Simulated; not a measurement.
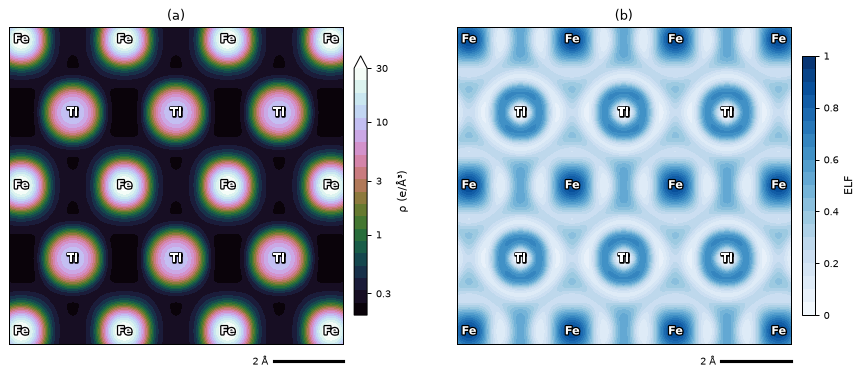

The picture shows: TiFe. (a) valence charge density (pseudo); (b) electron localisation function on the (101̄) plane of the conventional cell.

Space group Pm-3m; computed pressure about −4 GPa in this cell; the program warned that a starting moment wasn't kept; spin-polarised, but the moments vanished.

The calculation used an electronic-structure code, Kohn-Sham DFT of a periodic cell, PBE, built-in PAW.

In a PAW calculation such maps are meaningful between the atoms, not at the nuclei.

Q: Interpret the plot.

A: The plane passes through Fe and Ti nuclei.
Ti–Fe (2.58 Å): ρ at the midpoint is about 0.3 e/Å³; the ELF is about 0.25 at the midpoint; no localised pair shows between them.
Between the atoms the lowest density in this plane is 0.19 e/Å³.
The features right at Fe and Ti lie inside the PAW spheres, where the map follows smoothed inner orbitals and isn't to be read closely.

Q: Metal or insulator at this level of theory?

A: It is metallic or semimetallic at this level of theory: no gap opens.

The PBE single point behind this (2 atoms in its input) needed 2 s (wall time) on 2 threads of Intel Xeon Platinum 8488C (Sapphire Rapids), with a peak memory of 0.38 GiB. The host was shared with other jobs. The program was a development build.
